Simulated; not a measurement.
# H_i (8-fold void) in SiO2 (P3_121), charge 0, part 2 of 2

How does the lattice of SiO2 (P3_121) respond to H_i (8-fold void) at charge 0, and which states lie at the filling edge? The model is a cell of 72 host atoms with 1 H put in.

Plane-wave PAW DFT, r2SCAN; relaxation and single points of a defect supercell.

So far: Set-up; Relaxation, r2SCAN.

### 2. Relaxation, r2SCAN (continued)

Level of this step: plane-wave PAW DFT, r2SCAN; relaxation of all atoms of a defect supercell.

The steps of the relaxation:

```csv
step,energy less that of the first step (eV),largest force component (eV/Å)
1,0.0000,4.7116
2,-2.1176,2.8822
3,-3.3361,0.6846
4,-3.5058,0.1400
5,-3.5116,0.0375
6,-3.5121,0.0153
```

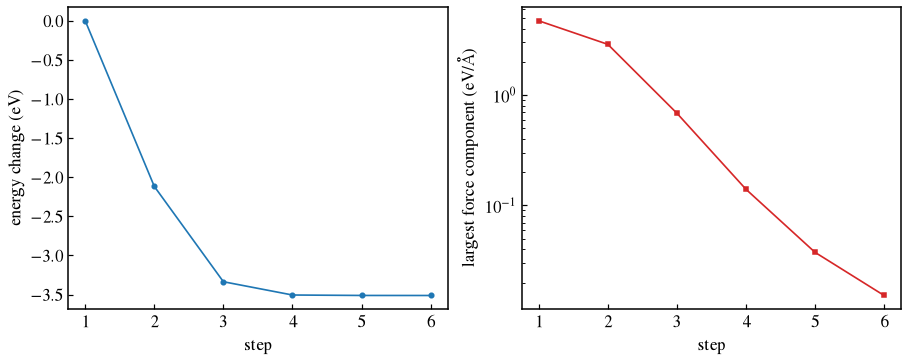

Energy and largest force along the relaxation.

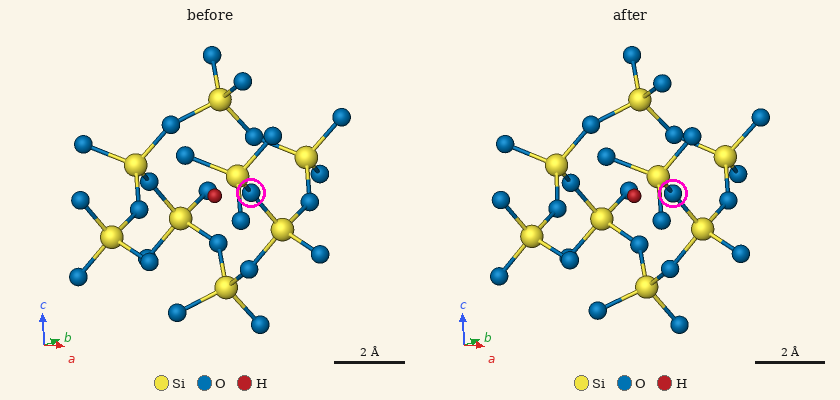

Before and after: the atoms that start within 5 Å of the centre. O7, which moves most, is ringed if it is among them.

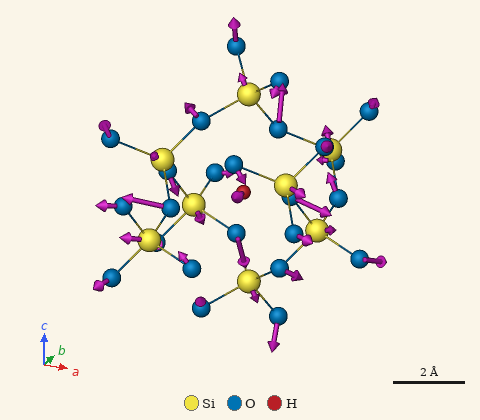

Displacements in the relaxation from the typed sites near the centre, exaggerated, the mean shift taken out; the longest in the cell stands for 0.09 Å.

The atoms that moved most (Å, from the sites as typed, ahead of the random displacement, the mean shift of all atoms taken out):

```csv
atom,dx,dy,dz,length
O7,0.084,0.010,-0.021,0.087
O59,-0.048,-0.066,0.021,0.084
O54,-0.022,0.043,-0.068,0.083
O6,-0.028,0.039,0.067,0.082
O18,-0.007,0.069,-0.017,0.071
O60,-0.053,0.036,0.014,0.065
O45,0.017,-0.023,0.052,0.060
O15,0.013,-0.027,-0.052,0.059
```

The largest force component ends at 0.0153 eV/Å, within the tolerance of 0.02 eV/Å. The energy fell by 3.51 eV, counted from the randomly displaced start.

Neighbours of H73 at the end:

```csv
atom,distance (Å)
O59,2.308
O7,2.309
O6,2.376
O54,2.379
O13,2.411
O44,2.412
Si1,2.474
Si39,2.475
```

### 3. Single point

Defect states can disperse in a cell of this size, so the energy is taken again at a 2×2×2 shifted mesh, on the relaxed structure. This run also reports how far each state near the gap is spread, and the spin density at the nuclei.

The sampling is now a 2×2×2 shifted mesh.

q0_M1.point/input.yaml reads:

```yaml
crystal:
  checkpoint: "../q0_M1.relax.run"
  host: checkpoint
basis:
  ecutwfc: 500
  xc_grid: 2
hamiltonian:
  xc: r2scan
kpoints:
  mp_grid: { grid: [2, 2, 2], shift: [0.5, 0.5, 0.5] }
magnetization:
  spin_polarized: true
  initial_magnetization: 1
  spin_locking: { lock_magnetization: hard }
scf:
  occupations: { method: fermi_dirac, width: 0.01 }
  max_iter: 80
output:
  forces: true
  eigenvalues: true
  charged_corrections:
    epsilon: [2.49, 2.49, 2.52]
    static_epsilon: [4.62, 4.62, 4.85]
    defect_position: [1.0, 0.173454, 0.083333]
  eigenstates: { localisation: true }
  populations: true
  efg: {}
checkpoint:
  read: "../q0_M1.relax.run"
  write: "../q0_M1.point.run"
  compress: false
  write_wavefunctions: false
  write_every: 100000
```

Command:

```sh
> dft run input.yaml --threads 4 --pin off --max-ram 7536MiB --backend cpu --events-out ev --progress --plain --runs-dir out
```

Numbers of over 12 decimals in the logs are rounded to 6 here.

Log:

```text
[...]
crystal.checkpoint: the structure is that of <dir>, a `relax` run, at its step 6: its result, under r2scan at a charge of 0 e; 73 atoms read, 0 with a starting moment; crystal.structure_sha256 for this input is
[...]
Crystal: 73 atoms, lattice volume = 908.723 Å³
Basis set: ecut = 500 eV, 23025 PW (Γ), exchange–correlation on 144×144×160 points (8 copies of the dense FFT grid, shifted against one another)
Bands: 266, of which v1, the nominal top of the filled ones, is band 193 counted from 1 (192 counted from 0)
Symmetry: 1 space group operations
[...]
k-points: 4 of 8 (time reversal used)
[...]
Stability of the state it starts from, as read at its close in the collinear treatment: not read, because the mixer in use, unlike msr1, does not test its closes by its own steps (another_mixer); its run was given moments
Starting moments: Σ|m| = 1 μB on 73 of 73 sites; this step starts from the density that it was given
[...]
SCF iter   5: F=-42735.625773 eV  HF=-42735.625773 eV  |F-HF|=4.95e-9  |Δ(HF+E_count)|=   4.50e-8  Δρ=1.17e-6 (↑1.17e-6 ↓1.16e-6)  dr2=4.16e-8  dr2_τ=3.31e-10  dr2_m=3.81e-10  M=1.000 μB ∫|m|=1.063 μB  ethr=2.60e-11  ⟨swp⟩=7.9  Hψ=7462  notcnv=0
SCF 1 converged in 5 iterations: F = -42735.625773 eV  dr2 = 4.16e-8
[...]
this state was not tested for a lower state beside it, because the mixer in use, unlike msr1, does not test its closes by its own steps (another_mixer; see scf.mixing.algorithm and scf.lower_state_search)
SCF converged after 5 iterations
Magnetization: 1.0000 μB (193.0000 up, 192.0000 down)
Absolute magnetization: 1.0631 μB (∫|ρ↑−ρ↓|, with the PAW one-centre terms)
[...]
Per-site moments (μB) at R_I (Å): [(-0.00070748, 0.664672), (-0.000181732, 0.665357), (0.000495447, 0.663607), [... 70 left out ...]
Free energy (F): -42735.625773 eV
[...]
Internal energy: -42735.625773 eV  (E = F + TS)
E sigma→0 (E₀):  -42735.625773 eV
Fermi energy:    5.611206 (↑ 6.339488, ↓ 4.864721) eV
[...]
--- Forces (eV/Å), atoms counted from 1 ---
  atom   1  Si    -0.00558292    -0.00468438    -0.00008508
  atom   2  Si    -0.00221447     0.00276359    -0.01140653
  [... 3 atoms left out ...]
  atom   6  O      0.00043180     0.00439454     0.00079577
  atom   7  O      0.00542355     0.00751226    -0.00940706
  [... 5 atoms left out ...]
  atom  13  O      0.00780151    -0.00117786     0.00082782
  [... 25 atoms left out ...]
  atom  39  Si     0.00408841     0.00731780     0.00021931
  [... 3 atoms left out ...]
  atom  43  O     -0.00026770    -0.00300619    -0.00532954
  atom  44  O     -0.00167532    -0.00802148    -0.00104078
  [... 9 atoms left out ...]
  atom  54  O      0.00142751    -0.00146525    -0.00218565
  [... 4 atoms left out ...]
  atom  59  O     -0.01110793    -0.00207039     0.00694852
  [... 13 atoms left out ...]
  atom  73  H     -0.00243490     0.00353979    -0.00007686
  max |Σ_I F_I| component: 3.23e-3 eV/Å
--- PAW observables at the nuclei: V_zz in 10²¹ V/m², potentials from the cell's mean, atoms counted from 1 ---
  atom   1  Si V_zz =    +1.011238   η = 0.4748   by run symmetry: allowed
            electrostatic potential = -1354.135574 V   contact ρ = 12779.660553 e/Å³   contact ρ_s (e/Å³): all electrons -0.028472, valence -0.027392
  [... 8 lines on atoms farther from the defect left out ...]
  atom   6  O  V_zz =    +9.147547   η = 0.1880   by run symmetry: allowed
[...]
atom   7  O  V_zz =    +9.336170   η = 0.1274   by run symmetry: allowed
[...]
atom  13  O  V_zz =    +9.216022   η = 0.1983   by run symmetry: allowed
[...]
atom  39  Si V_zz =    +1.020228   η = 0.4755   by run symmetry: allowed
[...]
atom  43  O  V_zz =    +9.223719   η = 0.2067   by run symmetry: allowed
[...]
atom  44  O  V_zz =    +9.213710   η = 0.1971   by run symmetry: allowed
[...]
atom  54  O  V_zz =    +9.149524   η = 0.1871   by run symmetry: allowed
[...]
atom  59  O  V_zz =    +9.322186   η = 0.1275   by run symmetry: allowed
[...]
atom  73  H  V_zz =    +0.201019   η = 0.4799   by run symmetry: allowed
[...]
--- Band table (eV; the first three rows and the last of 8) ---
[...]
[... further k-points left out ...]
--- Löwdin populations: 73 sites ---
  site symbol       q [e]    m [muB]
     0     Si      2.1550     0.0005
     1     Si      2.1420    -0.0030
  [... 3 atoms left out ...]
     5      O      6.8183     0.0184
     6      O      6.8209     0.0224
  [... 5 atoms left out ...]
    12      O      6.8180     0.0227
  [... 25 atoms left out ...]
    38     Si      2.1550     0.0005
  [... 3 atoms left out ...]
    42      O      6.8217     0.0067
    43      O      6.8180     0.0225
  [... 9 atoms left out ...]
    53      O      6.8184     0.0182
  [... 4 atoms left out ...]
    58      O      6.8209     0.0224
  [... 13 atoms left out ...]
    72      H      0.9961     0.8590
  spilling = 0.013445 (of n_electrons = 385.000000)
```

Run time: 3.3 min. Hardware: 4 threads of Arm Neoverse V2, shared host; peak memory 6.1 GiB.

Under r2SCAN at a 2×2×2 shifted mesh the largest force component on this structure is 0.02 eV/Å.

States next to the filling edge at the first k-point, on the run's own zero (eigenstates.tsv). The participation number counts the atoms that a state is spread over, of 73; bands count from 0.

```csv
spin,band,energy (eV),occupation,participation,largest share on,share
down,186,1.913,1.00,40.2,O41,0.04
down,187,1.940,1.00,43.8,O67,0.03
down,188,1.970,1.00,44.8,O5,0.03
down,189,1.984,1.00,43.7,O59,0.04
down,190,2.009,1.00,44.2,O72,0.04
down,191,2.021,1.00,41.1,O18,0.06
down,192,7.735,0.00,2.3,H73,0.65
down,193,9.609,0.00,65.3,O70,0.02
down,194,10.221,0.00,50.8,O62,0.03
down,195,10.318,0.00,53.7,O15,0.04
down,196,10.544,0.00,57.8,O69,0.04
up,187,1.929,1.00,44.1,O22,0.03
up,188,1.960,1.00,41.2,O5,0.04
up,189,1.971,1.00,41.9,O68,0.05
up,190,2.000,1.00,39.5,O72,0.06
up,191,2.013,1.00,42.8,O18,0.05
up,192,3.520,1.00,2.5,H73,0.62
up,193,9.560,0.00,66.6,O70,0.02
up,194,10.216,0.00,51.1,O62,0.03
up,195,10.289,0.00,52.5,O15,0.04
up,196,10.484,0.00,61.2,O69,0.03
up,197,10.949,0.00,57.2,O33,0.03
```

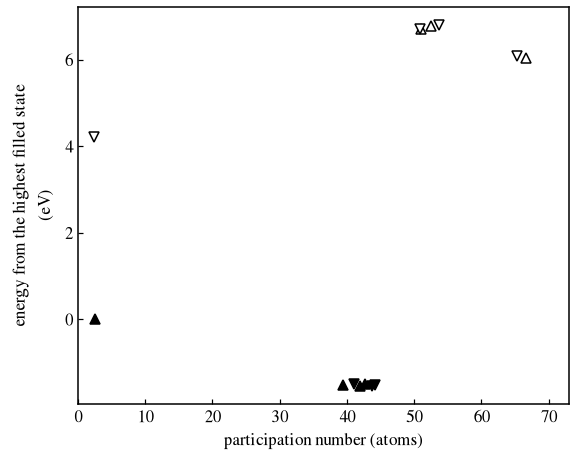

States next to the filling edge at the first k-point: energy against spread. Filled marks are occupied, open marks empty; triangles up and down are the spins.

Under r2SCAN at the first k-point of a 2×2×2 shifted mesh, the highest filled state is spin up, spread over 3 of 73 atoms, and the lowest empty one, 4.21 eV above it, is spin down, spread over 2 of 73 atoms.

Valence electrons by atom (Löwdin), nearest atoms first, with the excess over far atoms of the same element, which can also hold differences between inequivalent host sites (the log counts sites from 0):

```csv
atom,distance from the centre (Å),electrons,excess
H73,0.06,0.996,-
O6,2.34,6.818,-0.005
O59,2.34,6.821,-0.003
O7,2.34,6.821,-0.003
O54,2.34,6.818,-0.005
O44,2.41,6.818,-0.005
O13,2.42,6.818,-0.006
Si39,2.48,2.155,0.018
```

The largest moments in the atoms' spheres: H73 0.72, O59 0.02, O7 0.02, O13 0.02, O44 0.02, O6 0.02 μB.

Contact couplings A = (2/3) μ0 ge μB gN μN ρs / (2S h), for each element's most abundant magnetic isotope:

```csv
atom,isotope,distance from the centre (Å),contact spin density (e/Å³),A (MHz)
H73,1H,0.06,2.21,1465.0
O59,17O,2.34,0.392,-35.2
O7,17O,2.34,0.390,-35.0
O6,17O,2.34,0.189,-16.9
O54,17O,2.34,0.186,-16.7
O13,17O,2.42,0.114,-10.2
O44,17O,2.41,0.113,-10.2
Si1,29Si,2.48,-0.0285,3.8
Si39,29Si,2.48,-0.0283,3.7
Si55,29Si,3.65,0.0226,-3.0
```

From the caveats of place-levels on the r2SCAN run of this state at a 2×2×2 shifted mesh, each cut to its opening words:

- charge 0 (1 μB): its displacements don't fall off away from the defect: farther atoms stand 0.03 Å off the host's places
- charge 0 (1 μB): flagged: stability check not made

### 4. Results

```yaml
charge: 0
total_moment: 1.00 μB, locked in the input
energy_gained_in_the_first_finished_relaxation_of_this_state_as_set_up: 3.51 eV, from the start as set up
largest_displacement_from_the_places_given_at_the_start: 0.09 Å
neighbours_of_h73: O 2.31, O 2.31, O 2.38, O 2.38, O 2.41, O 2.41 Å
highest_filled_state_at_the_first_k_point: spin up, spread over 3 of 73 atoms
lowest_empty_state_at_the_first_k_point: 4.21 eV above it, spin down, spread over 2 of 73 atoms
largest_moment_in_an_atom_s_sphere: 0.72 μB on H73
largest_contact_hyperfine_coupling: 1465 MHz (1H, H73)
```

What this shows: At charge 0 the cell relaxes by 3.51 eV from its start (a figure that depends in part on that start) in its first finished relaxation; after the last one (r2SCAN) atoms stand up to 0.09 Å from the places given at the start; at the first k-point the highest filled state is spread over 3 of 73 atoms and the lowest empty one lies 4.21 eV above it. place-levels (r2SCAN) holds charge 0 at 1 μB, and puts (+1/0) at 4.38 eV (no change of the lowest state) and (0/−1) at 3.84 eV (no change of the lowest state) above the valence top, with a gap of 6.60 eV. The energy fell by 3.512 eV from the randomly displaced start; against the sites as typed, O7 ends farthest off, by 0.09 Å, once the mean shift is taken out. Keep in mind: r2SCAN makes the gap too small and tends to spread out bound carriers.

[Logs are printed without paths, hosts, clocks, repeated set-up lines and the standing remarks that a program may print on its own settings, such as how far it seeks lower states.]

[Hosts, paths, dates, database ids (printed as entryN), source tags and the programs' standing remarks are cut or masked in the printed files.]

[A defect's name tells the site on which it was built; relaxed atoms can leave that site.]

[For some hosts the program warned that the k-mesh of the response run may be too coarse for force constants and the static dielectric constant; such warnings are not shown here.]
